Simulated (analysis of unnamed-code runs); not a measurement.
# Aligning the potential for V_I in KI, charge −1

An I vacancy in KI (Fm3̄m), in a supercell of 54 atoms by PBEsol in SIESTA. The plot shows how the electrostatic potential at each atom differs from that in the perfect host once the defect carries the charge −1, beside the potential of a point charge in the host's dielectric, repeated with the cell.

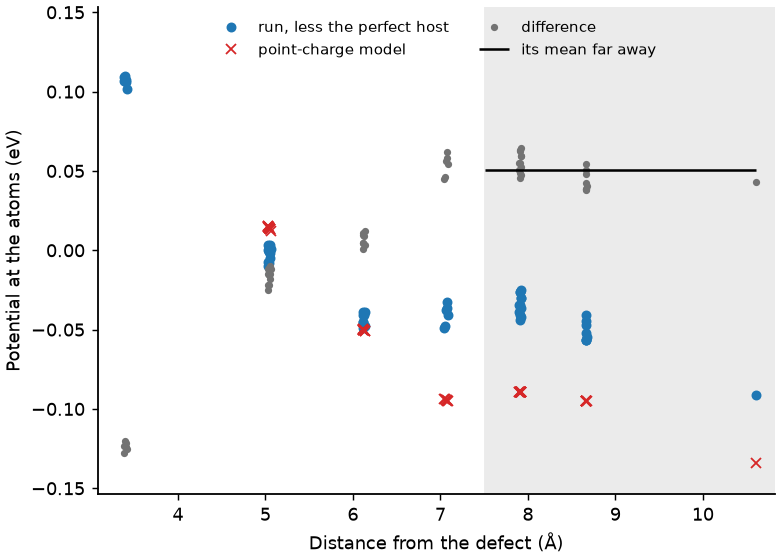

Near the defect the model needn't fit, since the charge is spread out and the atoms there have moved; far away the two should differ by a constant alone. The shaded range begins at 7.5 Å, the radius of the largest sphere that fits into the cell around the defect. Over the 21 atoms there the difference averages 0.050 eV, with a spread of 0.008 eV. The correction to the formation energy is the model's energy plus the charge times that shift: 0.282 + (−1) × (0.050) = 0.232 eV. The marks of six atoms near the defect lie partly outside the plot.

Values given without a source come from calculations.

Wall times in the study that this comes from, which may hold more runs than are used here, all on 1 thread of Arm Neoverse V2, shared host:

| program | run | level | formula | atoms | charge | cutoff | basis | runs | wall time |
| --- | --- | --- | --- | --- | --- | --- | --- | --- | --- |
| Quantum ESPRESSO's pw.x and pp.x | SCF and post-processing | PBEsol | K27I26 | 53 | +1 | 1006.8 eV | – | 1 | 38 min |
